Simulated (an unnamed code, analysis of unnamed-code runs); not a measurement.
# Li2Si2O5 (Ccc2): V_O (site 2), q = 0, part 2 of 2

Aim: the structure, spin and electronic states of V_O (site 2) in Li2Si2O5 (Ccc2) with charge 0. The model is a cell of 72 host atoms with 1 O taken out.

unnamed code; plane-wave PAW DFT, LDA; relaxation and single points of a defect supercell.

So far. Step 2 (Relaxation, LDA): Among the atoms that came to bonding distance: Si6–Si44 2.44 Å (from 2.97).

### Step 3. Single point on the relaxed structure

Level of this step: plane-wave PAW DFT, LDA; single point of a neutral defect supercell on the structure relaxed with LDA (unnamed code).

This run also reports how far each state near the gap is spread.

Input file q0.point/input.yaml:

```yaml
crystal:
  checkpoint: "../q0.relax_smeared.run"
  host: checkpoint
basis:
  ecutwfc: 420
  xc_grid: 2
hamiltonian:
  xc: lda
kpoints:
  mp_grid: { grid: [1, 1, 1] }
scf:
  occupations: { method: fermi_dirac, width: 0.01 }
  max_iter: 100
output:
  forces: true
  eigenvalues: true
  charged_corrections:
    epsilon: [2.52, 2.54, 2.57]
    static_epsilon: [5.05, 4.97, 5.61]
    defect_position: [0.533144, 0.269338, 0.272612]
  eigenstates: { localisation: true }
  populations: true
  band_densities: [{ bands: [v1, v1] }, { bands: [c1, c1] }]
  write_density: true
  write_potential: true
  volumetric_format: npy
  elf: true
checkpoint:
  write: "../q0.point.run"
  compress: false
  write_wavefunctions: false
  write_every: 100000
```

On the command line:

```bash
dft run input.yaml --threads 4 --pin off --max-ram 7536MiB --backend cpu --events-out ev --progress --plain --runs-dir out
```

Numbers of over 12 decimals in the logs are rounded to 6 here.

The log of the run:

```text
[...]
crystal.checkpoint: the structure is that of <dir>, a `relax` run, at its step 9: its result, under lda at a charge of 0 e; 71 atoms read, 0 with a starting moment; no density is read with it (checkpoint.read); crystal.structure_sha256 for this input is
[...]
Crystal: 71 atoms, lattice volume = 785.909 Å³
Basis set: ecut = 420 eV, 15371 PW (Γ), exchange–correlation on 128×160×108 points (8 copies of the dense FFT grid, shifted against one another)
Bands: 244, of which v1, the nominal top of the filled ones, is band 173 counted from 1 (172 counted from 0)
Symmetry: 1 space group operations
[...]
k-points: 1
[...]
SCF iter   1: F=—  HF=-34711.745744 eV  |F-HF|=—  |Δ(HF+E_count)|=         —  Δρ=1.39e-2  dr2=1.34e0  ethr=1.77e-3  ⟨swp⟩=6.0  Hψ=1087  notcnv=0  defer=31
[...]
SCF iter   9: F=-34711.280466 eV  HF=-34711.280466 eV  |F-HF|=2.64e-8  |Δ(HF+E_count)|=   6.50e-8  Δρ=3.00e-6  dr2=5.66e-8  ethr=2.89e-11  ⟨swp⟩=19.0  Hψ=2075  notcnv=0
SCF 1 converged in 9 iterations: F = -34711.280466 eV  dr2 = 5.66e-8
[...]
SCF converged after 9 iterations
Free energy (F): -34711.280466 eV
[...]
Internal energy: -34711.280466 eV  (E = F + TS)
E sigma→0 (E₀):  -34711.280466 eV
Fermi energy:    5.555706 eV
[...]
--- Forces (eV/Å), atoms counted from 1 ---
  atom   1  Li     0.00008287     0.00061930     0.00110029
  atom   2  Li     0.00015142     0.00147414     0.00018048
  [... 3 atoms left out ...]
  atom   6  Si     0.00268781     0.00016165     0.00018897
  [... 1 atom left out ...]
  atom   8  Si    -0.00190840    -0.00001961     0.00401782
  [... 7 atoms left out ...]
  atom  16  O      0.00112739     0.00086703    -0.00293993
  [... 14 atoms left out ...]
  atom  31  O     -0.00396252    -0.00551238    -0.00251739
  [... 12 atoms left out ...]
  atom  44  Si    -0.00084432     0.00014693    -0.00938687
  [... 1 atom left out ...]
  atom  46  O     -0.00210418     0.00350488     0.00071263
  atom  47  O      0.00149478    -0.00050941     0.00299980
  atom  48  O      0.00071447     0.00174729     0.00341986
  [... 2 atoms left out ...]
  atom  51  O      0.00140649     0.00108975     0.00655275
  [... 20 atoms left out ...]
  max |Σ_I F_I| component: 5.72e-5 eV/Å
--- Band table (eV) ---
[...]
--- Löwdin populations: 71 sites ---
  site symbol       q [e]
     0     Li      2.2203
     1     Li      2.2255
  [... 3 atoms left out ...]
     5     Si      2.7256
  [... 1 atom left out ...]
     7     Si      2.3415
  [... 7 atoms left out ...]
    15      O      6.7881
  [... 14 atoms left out ...]
    30      O      6.7694
  [... 12 atoms left out ...]
    43     Si      2.7480
  [... 1 atom left out ...]
    45      O      6.9690
    46      O      6.7666
    47      O      6.9559
  [... 2 atoms left out ...]
    50      O      6.7982
  [... 20 atoms left out ...]
  spilling = 0.012832 (of n_electrons = 346.000000)
--- Band densities, each state counted as filled ---
  window                                       electrons  max residual (eV)  cut levels
  bands: [v1, v1]                               2.000000             2.7e-9           0
  bands: [c1, c1]                               2.000000             1.4e-4           0
```

Elapsed: 2.4 s, on 4 threads of AMD EPYC 9R45, shared host; peak memory 0.92 GiB.

The column dr2 measures how far the density is from self-consistency, as an energy; F and HF (Harris–Foulkes) agree once it is small.

States next to the filling edge at the first k-point, on the run's own zero (eigenstates.tsv). The participation number counts the atoms that a state is spread over, of 71; bands count from 0.

| spin | band | energy (eV) | occupation | participation | largest share on | share |
| --- | --- | --- | --- | --- | --- | --- |
| both | 167 | 2.473 | 2.00 | 14.5 | O71 | 0.19 |
| both | 168 | 2.490 | 2.00 | 14.2 | O53 | 0.17 |
| both | 169 | 2.518 | 2.00 | 17.2 | O36 | 0.17 |
| both | 170 | 2.547 | 2.00 | 15.6 | O65 | 0.12 |
| both | 171 | 2.565 | 2.00 | 15.4 | O10 | 0.12 |
| both | 172 | 3.147 | 2.00 | 8.3 | Si44 | 0.19 |
| both | 173 | 7.964 | 0.00 | 61.0 | O49 | 0.03 |
| both | 174 | 8.636 | 0.00 | 11.5 | Si6 | 0.16 |
| both | 175 | 9.171 | 0.00 | 10.0 | Si44 | 0.20 |
| both | 176 | 9.351 | 0.00 | 19.7 | Si6 | 0.14 |
| both | 177 | 9.517 | 0.00 | 47.1 | Si44 | 0.05 |

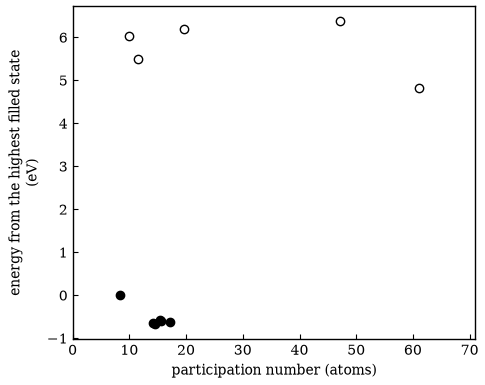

States next to the filling edge at the first k-point: energy against spread. Filled marks are occupied, open marks empty.

Under LDA at the zone centre alone, the highest filled state is spread over 8 of 71 atoms, and the lowest empty one, 4.82 eV above it, is spread over 61 of 71 atoms.

Löwdin populations of the atoms near the centre, and their excess over far atoms of the same element, which can also hold differences between inequivalent host sites (the log counts sites from 0):

| atom | distance from the centre (Å) | electrons | excess |
| --- | --- | --- | --- |
| Si44 | 1.39 | 2.748 | 0.409 |
| Si6 | 1.49 | 2.726 | 0.386 |
| Li2 | 2.13 | 2.226 | 0.003 |
| O48 | 2.31 | 6.956 | 0.093 |
| O16 | 2.39 | 6.788 | -0.075 |
| O47 | 2.47 | 6.767 | -0.096 |
| O46 | 2.63 | 6.969 | 0.106 |
| O31 | 2.63 | 6.769 | -0.093 |

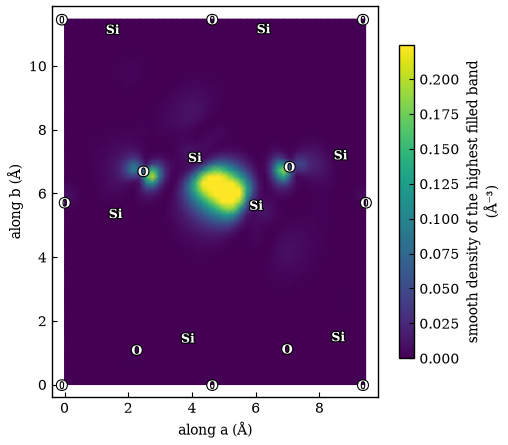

Smooth density of the highest filled band in the ab plane at fractional z = 0.273, through the centre, with atoms of Si and O within 0.45 Å of it.

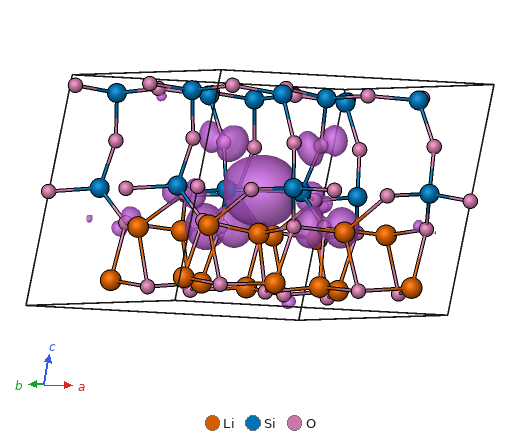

Surface of smooth density of the highest filled band = 0.027 Å⁻³, which holds about 70 % of the integral of its size. Bonds to atoms that aren't drawn are left out.

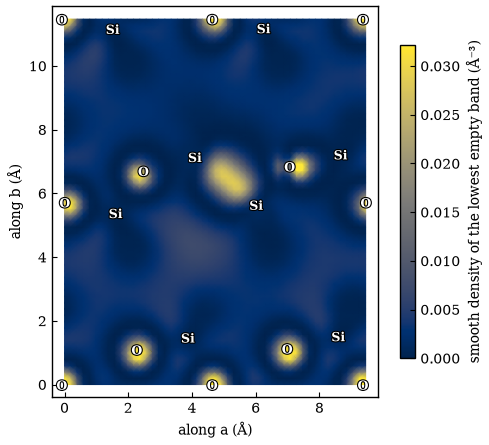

Smooth density of the lowest empty band in the ab plane at fractional z = 0.273, through the centre, with atoms of Si and O within 0.45 Å of it.

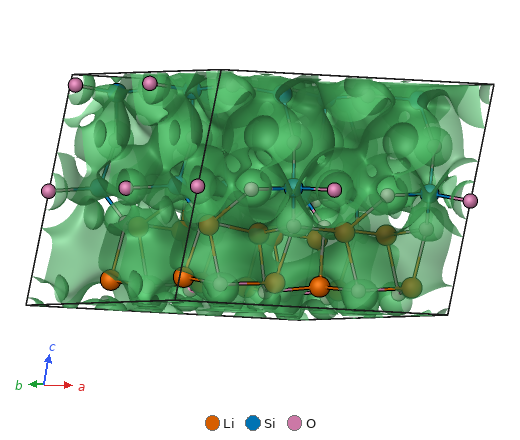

Surface of smooth density of the lowest empty band = 0.0028 Å⁻³, which holds about 70 % of the integral of its size. Bonds to atoms that aren't drawn are left out.

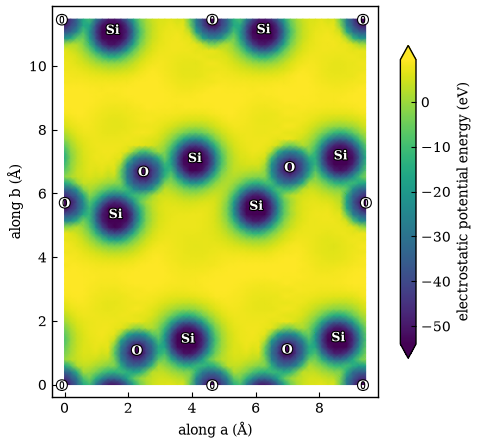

Electrostatic potential energy in the ab plane at fractional z = 0.273, through the centre, with atoms of Si and O within 0.45 Å of it. With pseudopotentials it is smooth inside the atoms' cores, unlike the true potential.

From the caveats of place-levels on the LDA run of this state at the zone centre alone, each cut to its opening words:

- charge 0: its only k-point is the zone centre, where a defect's energies can be off by tenths of an eV or more
- charge 0: its displacements don't fall off away from the defect: farther atoms stand 0.049 Å off the host's places

### Step 4. Results

```
charge                                                                 : 0
total moment                                                           : none, the run has no spin polarisation
energy gained in the first finished relaxation of this state as set up : 5.81 eV, from the randomly displaced start
largest displacement from the ideal sites                              : 0.37 Å
atoms nearest to the centre                                            : Si 1.39, Si 1.49, Li 2.13, O 2.31, O 2.39, O 2.47 Å
highest filled state at the first k-point                              : spread over 8 of 71 atoms
lowest empty state at the first k-point                                : 4.82 eV above it, spread over 61 of 71 atoms
```

**Reading.** At charge 0 the cell relaxes by 5.81 eV from its start (a figure that depends in part on that start) in its first finished relaxation; after the last one (LDA) atoms stand up to 0.37 Å from the ideal sites; at the first k-point the highest filled state is spread over 8 of 71 atoms and the lowest empty one lies 4.82 eV above it. place-levels (LDA) holds charge 0 at 0 μB, and puts (+1/0) at 0.39 eV above the valence top, with a gap of 5.28 eV. The energy fell by 5.807 eV from the randomly displaced start; against the sites as typed, O48 ends farthest off, by 0.37 Å, once the mean shift is taken out. Limits: sampling at the zone centre alone can move energies of charged and open-shell states by tenths of an eV or more in cells of this size; the images are only 7.8 Å apart; LDA makes the gap too small and tends to spread out bound carriers.

[Logs are printed without paths, hosts, clocks, repeated set-up lines and the standing remarks that a program may print on its own settings, such as how far it seeks lower states.]

[Hosts, paths, dates, database ids (printed as entryN), source tags and the programs' standing remarks are cut or masked in the printed files.]

[A defect's name tells the site on which it was built; relaxed atoms can leave that site.]

[For some hosts the program warned that the k-mesh of the response run may be too coarse for force constants and the static dielectric constant; such warnings are not shown here.]
